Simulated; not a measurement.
# LaGa₃Cu: single-point calculation

The run: single-point calculation of LaGa₃Cu (I4mm, 5 atoms in the cell). Method and program: DFT PBE, scalar-relativistic, plane waves, PAW, no spin polarisation.

The structure derives from an entry of the Crystallography Open Database. Figures and captions count atoms from 1; the log counts them from 0 in places.

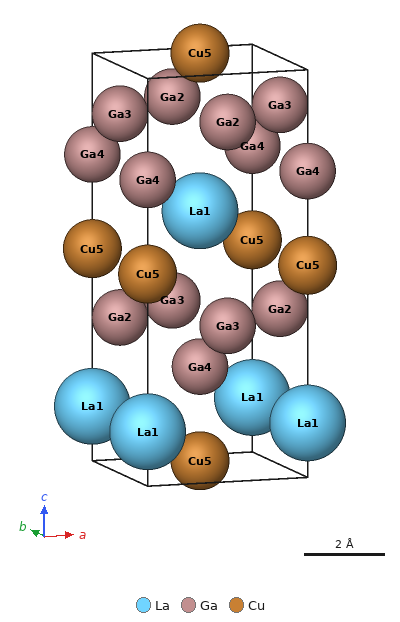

Fig. 1: The structure as given in the input (spheres-only view of the cell 2 times as large as that of the calculation, set on its symmetry axes, seen slightly off an axis; atoms are numbered from 1 in the order of the input).

Summary:

- outcome: converged
- space group (tolerance 0.01 Å): I4mm (107)
- electrons treated: 69
- free energy: −24226.9011 eV
- Fermi energy: 12.111 eV
- gap on the k-point mesh: none (metallic)
- pressure: 1.77 GPa
- largest force (length of the vector): 1.052 eV/Å
- hardware: 2 threads of Arm Neoverse N1, 98 GiB of memory available, shared host
- wall time: 71 s (CPU time 2.3 min)
- peak memory: 0.49 GiB

Input:
```yaml
crystal:
  lattice:
    - [4.2837, 0.0, 0.0]
    - [0.0, 4.2837, 0.0]
    - [-2.14185, -2.14185, 5.2241]
  atoms:
    - { symbol: La, position: [0.1336, 0.1336, 0.2672] }
    - { symbol: Ga, position: [0.3827, 0.8827, 0.7654] }
    - { symbol: Ga, position: [0.8827, 0.3827, 0.7654] }
    - { symbol: Ga, position: [0.7515, 0.7515, 0.503] }
    - { symbol: Cu, position: [0.5204, 0.5204, 0.0408] }
basis:
  ecutwfc: 420
  fft_grid_basis: typed
kpoints:
  mp_grid: { grid: [8, 8, 8] }
hamiltonian:
  xc: pbe
  pseudopotentials: { kind: paw }
scf:
  occupations: { method: gaussian, width: 0.05 }
output:
  forces: true
  stress: true
  eigenvalues: true
  bader: true
  write_density: true
  volumetric_format: npy
  elf: true
```

Run as:
```bash
dft run input.yaml --threads 2 --pin off --max-ram 4096MiB --backend cpu --events-out ev --progress --plain --runs-dir out
```

What the program printed:
```
Engine: dft, aarch64-unknown-linux-gnu
Pseudopotentials: kind: paw
Pseudopotential: La, paw, valence charge 11, recommended cutoff 420 eV (normal), La.paw
Pseudopotential: Ga, paw, valence charge 13, recommended cutoff 420 eV (normal), Ga.paw
Pseudopotential: Cu, paw, valence charge 19, recommended cutoff 420 eV (normal), Cu.paw
Functional definition: PBE
  parameter kappa = 0.804
  parameter beta = 0.06672455060314922
  exchange = pbe_x(kappa = kappa, mu = beta*pi^2/3)
  correlation = pbe_c(beta = beta)
Crystal: 5 atoms, lattice volume = 95.863 Å³
Basis set: ecut = 420 eV, 1897 PW (Γ), exchange–correlation on 60×60×90 points (8 copies of the dense FFT grid, shifted against one another)
Bands: 42, of which v1, the nominal top of the filled ones, is band 35 counted from 1 (34 counted from 0)
Symmetry: 8 space group operations
Space group: I4mm (ITA 107), of the structure as read, at distance tolerance 4.6e-5 Å
k-points: 59 of 512 (time reversal used)
Non-local potential: La, projectors of the file, l = 0: 3, l = 1: 2, l = 2: 2, l = 3: 3
Non-local potential: Ga, projectors of the file, l = 0: 2, l = 1: 2, l = 2: 3, l = 3: 1
Non-local potential: Cu, projectors of the file, l = 0: 3, l = 1: 2, l = 2: 3, l = 3: 1
PAW form: soft (Blöchl's): semilocal exchange-correlation on the pseudo side does not see the compensation charge
PAW one-centre angular grid: La, 590 points (default); XC on 64 Gauss nodes
PAW one-centre angular grid: Ga, 590 points (default); XC on 64 Gauss nodes
PAW one-centre angular grid: Cu, 590 points (default); XC on 64 Gauss nodes
Initial density: superposition of atomic densities (neutral atoms: chi_scale 0, normalization atom), corrected by the library's trained network
Initial wavefunctions: pseudopotential atomic-orbital guess
Functional: x = pbe(κ = 0.804, μ = 0.2195149727645171), c = pbe(β = 0.06672455060314922)
SCF iter   1: F=—  HF=-24226.902562 eV  |F-HF|=—  |Δ(HF+E_count)|=         —  Δρ=1.80e-3  dr2=7.87e-3  ethr=1.77e-3  ⟨swp⟩=5.9  Hψ=8704  notcnv=0
preconditioner: auto → Kerker (q_TF=auto, 2.583 Å⁻¹)  [metal: Δε(μ)=0.030 eV  Ē_g=12.257 eV  σ=0.050 eV  W_gap=0.33  n_scr=32 (ndim 8)  ℏωp=29.1 eV  f_vac=0.000  D(μ)=1.67/eV (n_scr^D=10)]
SCF iter   2: F=—  HF=-24226.901884 eV  |F-HF|=—  |Δ(HF+E_count)|=   6.78e-4  Δρ=1.39e-3  dr2=3.60e-3  ethr=1.14e-5  ⟨swp⟩=2.8  Hψ=4878  notcnv=0  defer=2
SCF iter   3: F=—  HF=-24226.902167 eV  |F-HF|=—  |Δ(HF+E_count)|=   2.83e-4  Δρ=2.74e-3  dr2=5.91e-3  ethr=5.21e-6  ⟨swp⟩=2.0  Hψ=4492  notcnv=0  defer=10
SCF iter   4: F=—  HF=-24226.901077 eV  |F-HF|=—  |Δ(HF+E_count)|=   1.09e-3  Δρ=3.72e-4  dr2=9.20e-5  ethr=5.21e-6  ⟨swp⟩=2.0  Hψ=3727  notcnv=0  defer=5
SCF iter   5: F=—  HF=-24226.901058 eV  |F-HF|=—  |Δ(HF+E_count)|=   1.86e-5  Δρ=1.35e-4  dr2=1.78e-5  ethr=1.33e-7  ⟨swp⟩=2.0  Hψ=4342  notcnv=0  defer=4
SCF iter   6: F=—  HF=-24226.901055 eV  |F-HF|=—  |Δ(HF+E_count)|=   2.69e-6  Δρ=4.68e-5  dr2=2.84e-6  ethr=2.57e-8  ⟨swp⟩=2.0  Hψ=3825  notcnv=0  defer=4
SCF iter   7: F=—  HF=-24226.901055 eV  |F-HF|=—  |Δ(HF+E_count)|=   2.36e-7  Δρ=3.19e-5  dr2=6.86e-7  ethr=4.12e-9  ⟨swp⟩=2.0  Hψ=3947  notcnv=0  defer=4
SCF iter   8: F=—  HF=-24226.901055 eV  |F-HF|=—  |Δ(HF+E_count)|=   6.40e-8  Δρ=2.89e-5  dr2=5.46e-7  ethr=9.94e-10  ⟨swp⟩=2.0  Hψ=4179  notcnv=0  defer=4
SCF iter   9: F=-24226.901055 eV  HF=-24226.901055 eV  |F-HF|=1.77e-8  |Δ(HF+E_count)|=   7.18e-8  Δρ=4.15e-6  dr2=1.22e-8  ethr=1.45e-10  ⟨swp⟩=7.6  Hψ=11301  notcnv=0
SCF 1 converged in 9 iterations: F = -24226.901055 eV  dr2 = 1.22e-8
  greatest PAW one-centre occupation: 1.000 electrons in one spin orbital (limit 2), on the Cu atom at site 4 (counted from 0), in its partial waves of l = 0
```

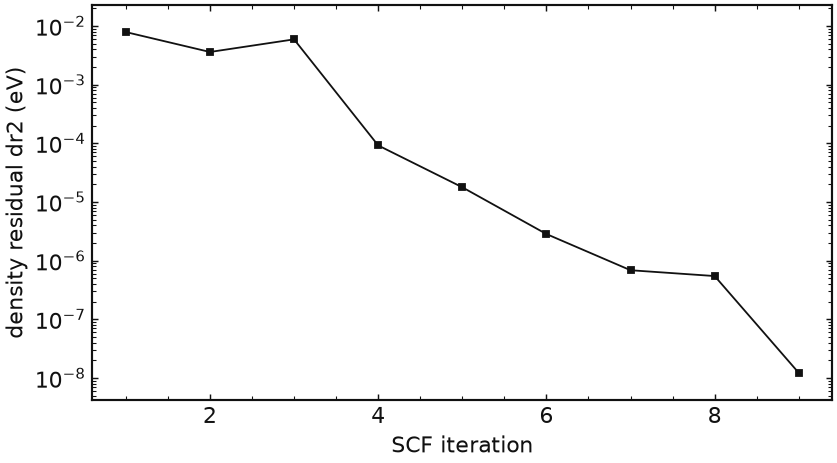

Fig. 2: Convergence of the self-consistent field: density residual dr2 against the SCF iteration. The residual falls almost steadily, with no more than small rises.

```
SCF converged after 9 iterations
Free energy (F): -24226.901055 eV
Harris-Foulkes:  -24226.901055 eV  (|F-HF|=1.77e-8)
Internal energy: -24226.898873 eV  (E = F + TS)
E sigma→0 (E₀):  -24226.899964 eV
Entropy (-TS):   -0.002182 eV (-0.436 meV/atom)
Fermi energy:    12.110613 eV
--- Per-component energies (eV) ---
  E_band       = -494.322534
  E_kinetic    = 840.621337
  E_local      = -11268.502852  (includes V_loc(G=0)·N_el)
  E_nonlocal   = 1751.219702
  E_hartree    = 5179.173367
  E_xc         = -438.995258
  E_vxc        = -440.734125  (∫ρ·V_xc dr)
  E_paw        = -13037.743744  (= ΣΔE_a)
  E_vpaw       = -1735.283150  (= ΣTr[D̂ρ^β])
  E_aug_tail   = -0.000110  (compensation charges beyond the density's cutoff)
  E_ewald      = -7252.671316
  E_smearing   = -0.002182  (= −TS)
  E_closure    = -0.000000  (closes the sum)
  Σ components = -24226.901055   (vs F -24226.901055, Δ=0.00e0)
--- Forces (eV/Å), atoms counted from 1 ---
  atom   1  La    -0.00000000    -0.00000000    -0.16055749
  atom   2  Ga     0.00000000     0.00000000     0.91542057
  atom   3  Ga     0.00000000    -0.00000000     0.91542057
  atom   4  Ga    -0.00000000    -0.00000000    -1.05196620
  atom   5  Cu    -0.00000000     0.00000000    -0.61831790
  max |Σ_I F_I| component: 4.43e-7 eV/Å
--- Stress (GPa, compression-positive) ---
        1.549612       0.000000       0.000000
        0.000000       1.549612       0.000000
        0.000000       0.000000       2.195860
  P = ⅓ Tr σ = 1.7650 GPa (17.650 kbar)
--- Band table (eV; the first three rows and the last of 59) ---
  k-point 0: bands = ["-100.7081", "-58.1022", "-58.0568", "-58.0568", "-20.4213", "-4.3131", "-4.0637", "-4.0637", "-2.7903", "-2.7446", "-2.7446", "-2.7348", "-2.6985", "-2.6192", "-2.4776", "-2.4776", "-2.4569", "-2.4476", "-2.4264", "-2.3800", "-2.3407", "-2.3407", "-2.3322", "1.9106", "7.4649", "8.2567", "8.6257", "8.6257", "8.9039", "9.1311", "9.4862", "10.2631", "10.4347", "10.4347", "12.2272", "13.5475", "13.5475", "14.1488", "14.2193", "14.2193", "14.2695", "14.4475"]
  k-point 1: bands = ["-100.7081", "-58.1022", "-58.0568", "-58.0568", "-20.4212", "-4.3238", "-4.0621", "-4.0621", "-2.7900", "-2.7440", "-2.7440", "-2.7400", "-2.6988", "-2.6174", "-2.4785", "-2.4785", "-2.4574", "-2.4478", "-2.4269", "-2.3800", "-2.3439", "-2.3439", "-2.3319", "2.0033", "7.0645", "8.2153", "8.6617", "8.6617", "8.8809", "9.1314", "10.0227", "10.2909", "10.4305", "10.4305", "12.3665", "13.5882", "13.5882", "13.9530", "14.2115", "14.2115", "14.2675", "14.4383"]
  k-point 2: bands = ["-100.7081", "-58.1022", "-58.0568", "-58.0568", "-20.4209", "-4.3490", "-4.0584", "-4.0584", "-2.7895", "-2.7521", "-2.7427", "-2.7427", "-2.6994", "-2.6135", "-2.4809", "-2.4809", "-2.4586", "-2.4483", "-2.4281", "-2.3800", "-2.3515", "-2.3515", "-2.3312", "2.2489", "6.3734", "8.1242", "8.7500", "8.7500", "8.8507", "9.1323", "10.3455", "10.4278", "10.4278", "11.0718", "12.7625", "13.4334", "13.6706", "13.6706", "14.1815", "14.1815", "14.2628", "14.3965"]
  k-point 58: bands = ["-100.7081", "-58.1022", "-58.0568", "-58.0568", "-20.3926", "-4.3022", "-4.3022", "-4.2691", "-2.7968", "-2.7968", "-2.7712", "-2.6911", "-2.6141", "-2.5835", "-2.5835", "-2.4750", "-2.4509", "-2.4347", "-2.4140", "-2.4140", "-2.3440", "-2.3440", "-2.2529", "4.9718", "5.8480", "5.8480", "7.4490", "9.0340", "9.2007", "9.2335", "9.2335", "9.2362", "10.0337", "10.6731", "10.6731", "13.3191", "14.0844", "14.0844", "14.3078", "14.3078", "14.3157", "14.3240"]
--- Bader charges: 5 sites ---
  site symbol  charge [e]  shift [e]
     0     La      1.3775     0.0000
     1     Ga     -0.2208     0.0002
     2     Ga     -0.2208     0.0002
     3     Ga     -0.3823     0.0006
     4     Cu     -0.5535     0.0011
  estimated error of the sums over rays = 9.5e-4 e
```

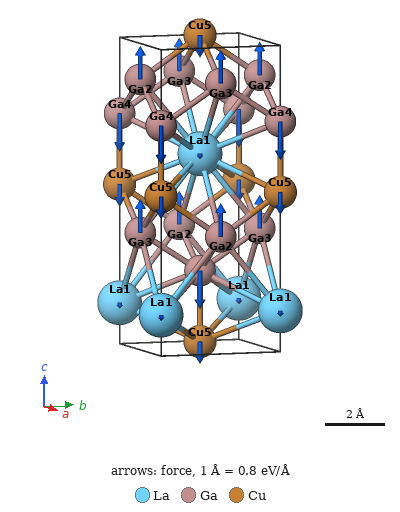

Fig. 3: Forces on the atoms as blue arrows (ball-and-stick view of the cell 2 times as large as that of the calculation, set on its symmetry axes, seen slightly off an axis; atoms are numbered from 1 in the order of the input). The largest act on Ga4 (1.05 eV/Å); Ga2, Ga3 (0.92 eV/Å); Cu5 (0.62 eV/Å). The geometry is not a stationary point of this energy.

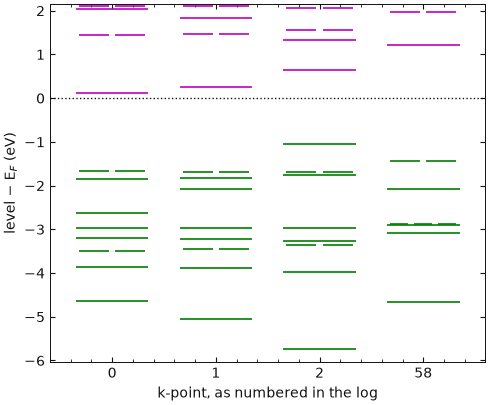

Fig. 4: Kohn–Sham levels near the Fermi level (dotted) at the few k-points that the log prints; levels within 0.02 eV of each other stand side by side. The system is metallic on the full mesh.
